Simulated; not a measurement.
# Single-point calculation, with input and output: HfO2

The run: single-point calculation of HfO2 (12 atoms in the cell). Method and program: DFT PBE, scalar-relativistic, plane waves, PAW; levels and slopes on a dense k mesh at the converged density, no spin polarisation.

The structure derives from an entry of the Crystallography Open Database. Figures and captions count atoms from 1; the log counts them from 0 in places.

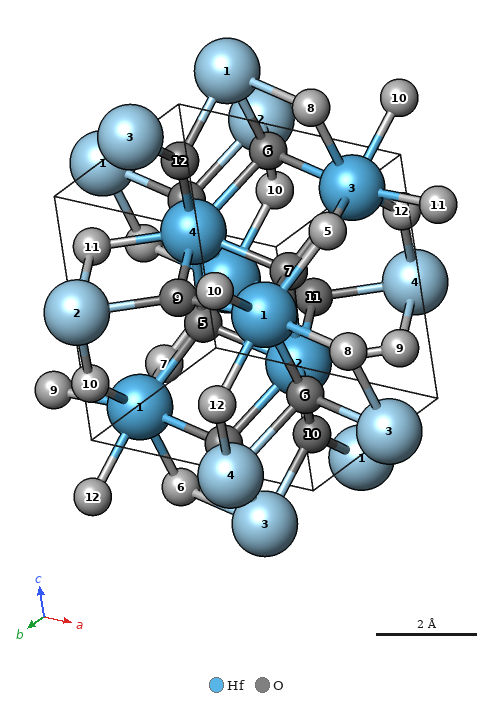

The input geometry (ball-and-stick view of the cell of the calculation, seen at an oblique angle; neighbours outside the cell are drawn fainter; atoms are numbered from 1 in the order of the input).

## Input file
```yaml
crystal:
  lattice:
    - [5.118, 0.0, 0.0]
    - [0.0, 5.1857, 0.0]
    - [-0.85866306, 0.0, 5.21386714]
  atoms:
    - { symbol: Hf, position: [0.2755, 0.0397, 0.208] }
    - { symbol: Hf, position: [0.7245, 0.5397, 0.292] }
    - { symbol: Hf, position: [0.7245, 0.9603, 0.792] }
    - { symbol: Hf, position: [0.2755, 0.4603, 0.708] }
    - { symbol: O, position: [0.4487, 0.7581, 0.4801] }
    - { symbol: O, position: [0.5513, 0.2581, 0.0199] }
    - { symbol: O, position: [0.5513, 0.2419, 0.5199] }
    - { symbol: O, position: [0.4487, 0.7419, 0.9801] }
    - { symbol: O, position: [0.0742, 0.3316, 0.3467] }
    - { symbol: O, position: [0.9258, 0.8316, 0.1533] }
    - { symbol: O, position: [0.9258, 0.6684, 0.6533] }
    - { symbol: O, position: [0.0742, 0.1684, 0.8467] }
basis:
  ecutwfc: 420
kpoints:
  mp_grid: { grid: [8, 8, 8] }
hamiltonian:
  xc: pbe
  pseudopotentials: { kind: paw }
scf:
  occupations: { method: gaussian, width: 0.05 }
output:
  forces: true
  eigenvalues: true
  eigenstates:
    nscf_kmesh: { grid: [14, 12, 12] }
    top_band: c6
    de_dk: true
    localisation: true
  stress: true
checkpoint:
  write: ck
  compress: false
  write_wavefunctions: false
  write_every: 100000
```

Machine: 4 threads of Arm Neoverse N1, 98 GiB of memory available, shared host.

Launch command:
```bash
dft run input.yaml --threads 4 --pin off --max-ram 9216MiB --backend cpu --events-out ev --progress --plain --runs-dir out
```

## Output
```
Engine: dft, aarch64-unknown-linux-gnu
Pseudopotentials: kind: paw
Pseudopotential: Hf, paw, valence charge 26, recommended cutoff 420 eV (normal), Hf.paw
Pseudopotential: O, paw, valence charge 6, recommended cutoff 420 eV (normal), O.paw
Functional definition: PBE
  parameter kappa = 0.804
  parameter beta = 0.06672455060314922
  exchange = pbe_x(kappa = kappa, mu = beta*pi^2/3)
  correlation = pbe_c(beta = beta)
Crystal: 12 atoms, lattice volume = 138.378 Å³
Basis set: ecut = 420 eV, 2699 PW (Γ), exchange–correlation on 72×72×72 points (8 copies of the dense FFT grid, shifted against one another)
Bands: 92, of which v1, the nominal top of the filled ones, is band 76 counted from 1 (75 counted from 0)
Symmetry: 4 space group operations
Space group: P21/c (ITA 14), of the structure as read, at distance tolerance 5.2e-5 Å
k-points: 170 of 512
Non-local potential: Hf, projectors of the file, l = 0: 3, l = 1: 2, l = 2: 2, l = 3: 3
Non-local potential: O, projectors of the file, l = 0: 2, l = 1: 2, l = 2: 1
PAW form: soft (Blöchl's): semilocal exchange-correlation on the pseudo side does not see the compensation charge
PAW one-centre angular grid: Hf, 590 points (default); XC on 64 Gauss nodes
PAW one-centre angular grid: O, 110 points (default); XC on 64 Gauss nodes
Initial density: superposition of atomic densities (neutral atoms: chi_scale 0, normalization atom), corrected by the library's trained network
Initial wavefunctions: pseudopotential atomic-orbital guess
Functional: x = pbe(κ = 0.804, μ = 0.2195149727645171), c = pbe(β = 0.06672455060314922)
SCF iter   1: F=—  HF=-67446.629186 eV  |F-HF|=—  |Δ(HF+E_count)|=         —  Δρ=2.97e-3  dr2=5.21e-3  ethr=1.77e-3  ⟨swp⟩=5.4  Hψ=48895  notcnv=0  defer=422
preconditioner: auto → Resta (q_TF=auto, 2.771 Å⁻¹)  ε∞=5.3  [insulator: Δε(μ)=4.167 eV  Ē_g=18.204 eV  σ=0.050 eV  W_gap=1.00  n_scr=52 (ndim 8)  ℏωp=37.9 eV  f_vac=0.076  D(μ)=0.00/eV (n_scr^D=0)  ε∞_Penn≈5.3]
SCF iter   2: F=—  HF=-67446.630441 eV  |F-HF|=—  |Δ(HF+E_count)|=   1.26e-3  Δρ=1.51e-3  dr2=1.08e-3  ethr=3.42e-6  ⟨swp⟩=2.0  Hψ=28814  notcnv=0  defer=541
SCF iter   3: F=—  HF=-67446.631183 eV  |F-HF|=—  |Δ(HF+E_count)|=   7.42e-4  Δρ=5.62e-4  dr2=2.60e-4  ethr=7.13e-7  ⟨swp⟩=2.0  Hψ=23504  notcnv=0  defer=541
SCF iter   4: F=—  HF=-67446.631323 eV  |F-HF|=—  |Δ(HF+E_count)|=   1.40e-4  Δρ=1.08e-4  dr2=1.48e-5  ethr=1.71e-7  ⟨swp⟩=2.0  Hψ=24162  notcnv=0  defer=541
SCF iter   5: F=—  HF=-67446.631309 eV  |F-HF|=—  |Δ(HF+E_count)|=   1.44e-5  Δρ=5.15e-5  dr2=3.66e-6  ethr=9.75e-9  ⟨swp⟩=2.0  Hψ=24369  notcnv=0  defer=541
SCF iter   6: F=—  HF=-67446.631309 eV  |F-HF|=—  |Δ(HF+E_count)|=   3.61e-7  Δρ=2.29e-5  dr2=5.91e-7  ethr=2.41e-9  ⟨swp⟩=2.0  Hψ=24162  notcnv=0  defer=541
SCF iter   7: F=—  HF=-67446.631309 eV  |F-HF|=—  |Δ(HF+E_count)|=   1.23e-7  Δρ=5.84e-6  dr2=5.18e-8  ethr=3.89e-10  ⟨swp⟩=2.0  Hψ=24194  notcnv=0  defer=541
SCF iter   8: F=—  HF=-67446.631309 eV  |F-HF|=—  |Δ(HF+E_count)|=   1.05e-7  Δρ=3.89e-6  dr2=1.96e-8  ethr=3.41e-11  ⟨swp⟩=2.0  Hψ=26882  notcnv=0  defer=541
SCF iter   9: F=—  HF=-67446.631309 eV  |F-HF|=—  |Δ(HF+E_count)|=   2.42e-8  Δρ=7.28e-7  dr2=1.07e-9  ethr=1.29e-11  ⟨swp⟩=2.0  Hψ=26826  notcnv=0  defer=541
SCF iter  10: F=—  HF=-67446.631309 eV  |F-HF|=—  |Δ(HF+E_count)|=   1.34e-9  Δρ=2.63e-7  dr2=1.18e-10  ethr=1.00e-12  ⟨swp⟩=2.0  Hψ=26878  notcnv=0  defer=541
SCF iter  11: F=—  HF=-67446.631309 eV  |F-HF|=—  |Δ(HF+E_count)|=  2.91e-11  Δρ=1.01e-7  dr2=1.27e-11  ethr=1.00e-12  ⟨swp⟩=2.0  Hψ=22214  notcnv=0  defer=541
SCF iter  12: F=-67446.631309 eV  HF=-67446.631309 eV  |F-HF|=0.00e0  |Δ(HF+E_count)|=  2.91e-11  Δρ=5.57e-8  dr2=3.94e-12  ethr=1.00e-12  ⟨swp⟩=10.7  Hψ=78616  notcnv=0
SCF 1 converged in 12 iterations: F = -67446.631309 eV  dr2 = 3.94e-12
  greatest PAW one-centre occupation: 0.999 electrons in one spin orbital (limit 2), on the Hf atom at site 3 (counted from 0), in its partial waves of l = 0
```

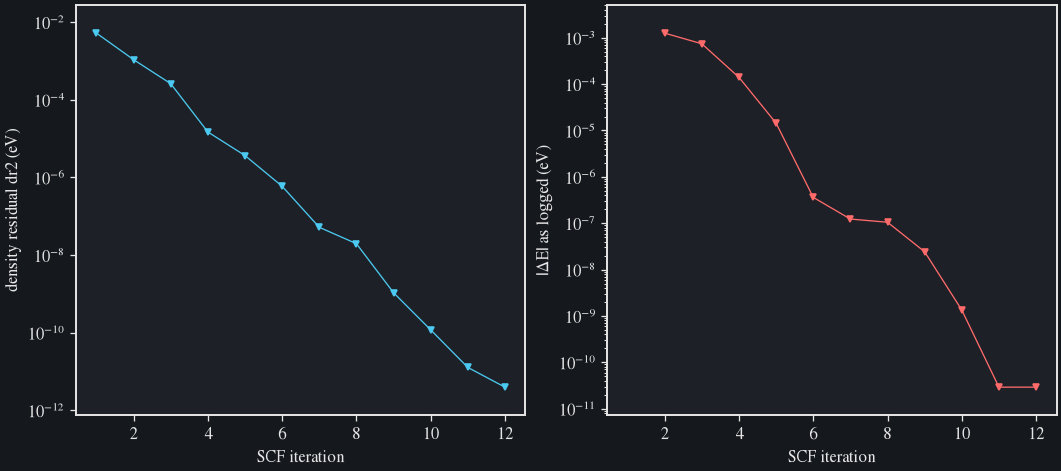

Convergence of the self-consistent field: density residual dr2 and size of the energy change against the SCF iteration. The residual falls at every step.

```
NSCF: frozen V_eff on 602 k-points
SCF converged after 12 iterations
Free energy (F): -67446.631309 eV
Harris-Foulkes:  -67446.631309 eV  (|F-HF|=0.00e0)
Internal energy: -67446.631309 eV  (E = F + TS)
E sigma→0 (E₀):  -67446.631309 eV
Fermi energy:    16.198190 eV
--- Per-component energies (eV) ---
  E_band       = 13.394677
  E_kinetic    = 3092.449163
  E_local      = -24595.718377  (includes V_loc(G=0)·N_el)
  E_nonlocal   = -4587.061968
  E_hartree    = 11256.346583
  E_xc         = -1792.283582
  E_vxc        = -1820.681989  (∫ρ·V_xc dr)
  E_paw        = -28975.021155  (= ΣΔE_a)
  E_vpaw       = 5411.694817  (= ΣTr[D̂ρ^β])
  E_aug_tail   = 0.019878  (compensation charges beyond the density's cutoff)
  E_ewald      = -21845.361852
  E_smearing   = -0.000000  (= −TS)
  E_closure    = 0.000000  (closes the sum)
  Σ components = -67446.631309   (vs F -67446.631309, Δ=0.00e0)
--- Forces (eV/Å), atoms counted from 1 ---
  atom   1  Hf     0.20595412    -0.00580991     0.09216162
  atom   2  Hf    -0.20595412    -0.00580991    -0.09216162
  atom   3  Hf    -0.20595412     0.00580991    -0.09216162
  atom   4  Hf     0.20595412     0.00580991     0.09216162
  atom   5  O     -0.15329548    -0.03066641    -0.07362404
  atom   6  O      0.15329548    -0.03066641     0.07362404
  atom   7  O      0.15329548     0.03066641     0.07362404
  atom   8  O     -0.15329548     0.03066641    -0.07362404
  atom   9  O     -0.41509885     0.18305870    -0.16185661
  atom  10  O      0.41509885     0.18305870     0.16185661
  atom  11  O      0.41509885    -0.18305870     0.16185661
  atom  12  O     -0.41509885    -0.18305870    -0.16185661
  max |Σ_I F_I| component: 2.78e-17 eV/Å
--- Stress (GPa, compression-positive) ---
        5.843446       0.000000       0.468910
        0.000000       5.223120       0.000000
        0.468910       0.000000       6.530004
  P = ⅓ Tr σ = 5.8655 GPa (58.655 kbar)
--- Band table (eV; the first three rows and the last of 170) ---
  k-point 0: bands = ["-46.1780", "-46.1584", "-46.1549", "-46.1542", "-15.2821", "-15.2534", "-15.2272", "-15.0326", "-14.9677", "-14.9263", "-14.9063", "-14.8683", "-14.8359", "-14.8316", "-14.7782", "-14.7251", "-3.9472", "-2.6129", "-2.4519", "-2.4502", "-1.9634", "-1.9470", "-1.8434", "-1.7196", "3.9417", "3.9517", "3.9518", "3.9528", "3.9581", "3.9638", "3.9685", "3.9689", "3.9728", "3.9732", "3.9753", "3.9794", "3.9800", "3.9814", "3.9860", "3.9902", "3.9934", "3.9949", "3.9960", "3.9986", "4.0020", "4.0097", "4.0118", "4.0220", "4.0307", "4.0423", "4.0525", "4.0914", "8.6750", "8.7713", "9.3000", "9.4940", "9.6006", "9.9490", "10.7730", "11.0512", "11.1870", "11.3689", "11.4507", "11.5622", "12.1577", "12.2500", "12.3218", "12.3227", "12.5534", "13.0104", "13.0895", "13.1350", "13.6273", "13.6437", "13.9810", "14.1213", "18.7055", "19.2716", "19.4466", "19.6676", "19.8378", "20.0784", "20.3653", "20.5107", "20.7558", "20.8442", "21.4546", "21.4869", "21.7124", "22.1184", "22.6257", "23.0332"]
  k-point 1: bands = ["-46.1772", "-46.1590", "-46.1549", "-46.1545", "-15.2716", "-15.2375", "-15.2197", "-15.0454", "-14.9717", "-14.9267", "-14.9044", "-14.8770", "-14.8361", "-14.8276", "-14.7808", "-14.7410", "-3.8851", "-2.5948", "-2.4652", "-2.4437", "-2.0218", "-1.9389", "-1.8686", "-1.7300", "3.9411", "3.9494", "3.9520", "3.9540", "3.9571", "3.9637", "3.9692", "3.9700", "3.9734", "3.9748", "3.9749", "3.9769", "3.9787", "3.9836", "3.9856", "3.9917", "3.9930", "3.9938", "3.9963", "3.9983", "4.0032", "4.0075", "4.0145", "4.0211", "4.0304", "4.0420", "4.0513", "4.0876", "8.7200", "8.8525", "9.4105", "9.5231", "9.6722", "9.9793", "10.7011", "11.0130", "11.1674", "11.2327", "11.5006", "11.6182", "12.0120", "12.1188", "12.4225", "12.4823", "12.5034", "12.9023", "13.0084", "13.2083", "13.5119", "13.6225", "13.9178", "14.0728", "18.7331", "19.2621", "19.2947", "19.7996", "19.8956", "20.0852", "20.5125", "20.6368", "20.6674", "20.9515", "21.3182", "21.4990", "21.8795", "22.1327", "22.5436", "23.0828"]
  k-point 2: bands = ["-46.1750", "-46.1607", "-46.1550", "-46.1549", "-15.2413", "-15.1991", "-15.1926", "-15.0702", "-15.0094", "-14.9079", "-14.9071", "-14.8931", "-14.8410", "-14.8215", "-14.7879", "-14.7802", "-3.7073", "-2.5576", "-2.5449", "-2.4328", "-2.0716", "-1.9659", "-1.9316", "-1.7662", "3.9399", "3.9449", "3.9540", "3.9554", "3.9560", "3.9640", "3.9689", "3.9710", "3.9721", "3.9745", "3.9753", "3.9786", "3.9799", "3.9836", "3.9855", "3.9881", "3.9912", "3.9945", "3.9961", "4.0019", "4.0058", "4.0062", "4.0192", "4.0200", "4.0300", "4.0406", "4.0480", "4.0769", "8.8623", "9.0885", "9.5828", "9.6565", "9.8930", "10.1186", "10.5026", "10.8289", "10.8509", "11.3200", "11.5318", "11.6372", "11.8708", "12.1713", "12.1797", "12.4439", "12.6568", "12.7266", "12.8602", "13.2420", "13.3521", "13.5690", "13.8026", "13.9106", "18.7944", "19.1418", "19.2698", "19.7014", "20.1252", "20.1708", "20.6752", "20.7801", "20.9808", "21.0132", "21.1677", "21.5484", "22.0197", "22.3336", "22.4194", "23.1318"]
  k-point 169: bands = ["-46.1644", "-46.1644", "-46.1584", "-46.1584", "-15.2612", "-15.2612", "-15.2295", "-15.2295", "-14.8977", "-14.8977", "-14.8361", "-14.8361", "-14.8325", "-14.8325", "-14.7693", "-14.7693", "-3.0685", "-3.0685", "-2.7387", "-2.7387", "-1.8748", "-1.8748", "-1.8154", "-1.8154", "3.9483", "3.9483", "3.9550", "3.9550", "3.9640", "3.9640", "3.9648", "3.9648", "3.9781", "3.9781", "3.9786", "3.9786", "3.9820", "3.9820", "3.9893", "3.9893", "3.9912", "3.9912", "3.9917", "3.9917", "4.0044", "4.0044", "4.0175", "4.0175", "4.0315", "4.0315", "4.0496", "4.0496", "9.6069", "9.6069", "9.8796", "9.8796", "10.2114", "10.2114", "10.5830", "10.5830", "11.3381", "11.3381", "11.4579", "11.4579", "11.7970", "11.7970", "11.8890", "11.8890", "12.6066", "12.6066", "12.9334", "12.9334", "13.1185", "13.1185", "13.4101", "13.4101", "18.7629", "18.7629", "19.4658", "19.4658", "19.8509", "19.8509", "20.2531", "20.2531", "21.1293", "21.1293", "21.2421", "21.2421", "22.4845", "22.4845", "23.3709", "23.3709"]
--- Fermi surface from the table of eigenstates not read: on its mesh, or on one of the eight of every second point, the electrons fill whole bands (an insulator's do; a metal wants a denser output.eigenstates.nscf_kmesh) ---
```

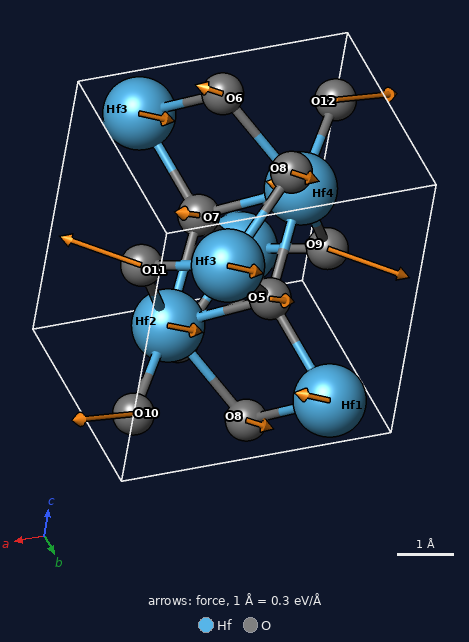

Forces on the atoms as orange arrows (ball-and-stick view of the cell of the calculation, seen at an oblique angle; atoms are numbered from 1 in the order of the input). The largest act on O9, O10, O11, O12 (0.48 eV/Å); all 4 Hf atoms (0.23 eV/Å); O5, O6, O7, O8 (0.17 eV/Å). The geometry is not a stationary point of this energy.

## Results in brief

- outcome: converged
- space group (tolerance 0.01 Å): P2₁/c (14)
- electrons treated: 152
- free energy: −67446.6313 eV
- Fermi energy: 16.198 eV
- gap on the k-point mesh: 4.15 eV
- pressure: 5.87 GPa
- largest force (length of the vector): 0.482 eV/Å
- wall time: 4.8 min (CPU time 19 min)
- peak memory: 2.8 GiB

## Notes

Spin–orbit coupling is left out, which matters for Hf. The cell is under a pressure of 5.9 GPa at this level, so it is not at its equilibrium volume.
